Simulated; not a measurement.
# Thermal expansion of LiCl

LiCl in the cubic space group Fm3̄m, with a = 4.964 Å. Computed with LDA phonons from Quantum ESPRESSO in the quasi-harmonic approximation.

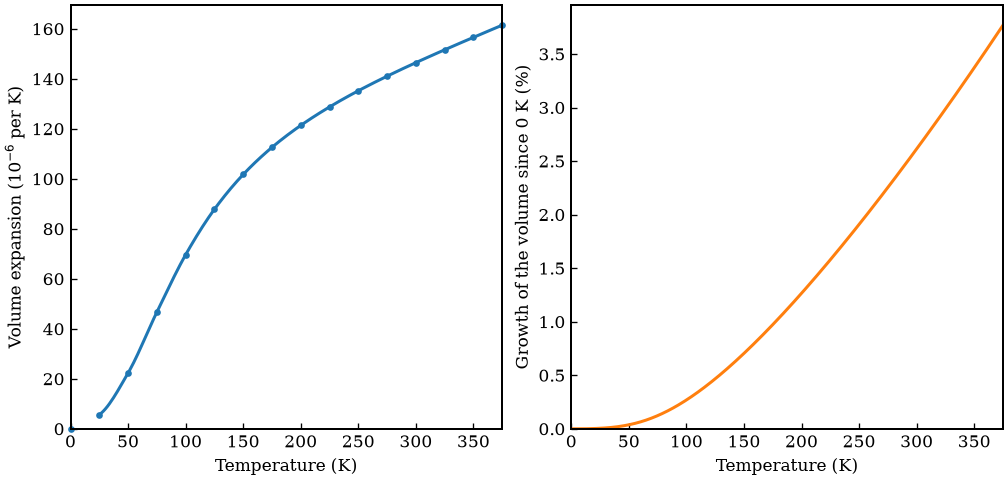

At 300 K the volume grows by 146.5 × 10⁻⁶ per kelvin, which is 48.8 × 10⁻⁶ for a length. From 0 to 375 K the volume grows by 3.77 % in all. The quasi-harmonic approximation behind this lets the phonons depend on the volume and on nothing else, which fails near melting.

Measured cost of this study's runs, whether or not they are used above (LDA, LiCl, cutoff 45 Ry), on shared hosts:

| program | run | atoms | k-mesh | supercell | hardware | runs | wall time |
| --- | --- | --- | --- | --- | --- | --- | --- |
| Quantum ESPRESSO's pw.x | SCF | 2 | 6×6×6 | – | 8 MPI ranks of Intel Xeon at 2.70GHz | 1 | 2.7 s |
| Quantum ESPRESSO's pw.x | cell relaxation | 2 | 8×8×8 | – | 8 MPI ranks of Intel Xeon at 2.70GHz | 1 | 8.6 s |
| Quantum ESPRESSO's pw.x | SCF | 2 | 8×8×8 | – | 8 MPI ranks of Intel Xeon at 2.70GHz | 6 | 2.9 to 4.1 s each |
| Quantum ESPRESSO's ph.x | phonons by linear response | 2 | 8×8×8 | – | 8 MPI ranks of Intel Xeon at 2.70GHz | 6 | 23 to 39 s each |
| Quantum ESPRESSO's pw.x | SCF | 54 in the unit cell | 2×2×2 | 3×3×3 | 4 MPI ranks of Intel Xeon at 2.70GHz | 7 | 13 to 15 min each |

Each time is that of one step. Some steps read the files of earlier runs, which need not all be listed here.

[This study's Quantum ESPRESSO runs used version 7.5.]
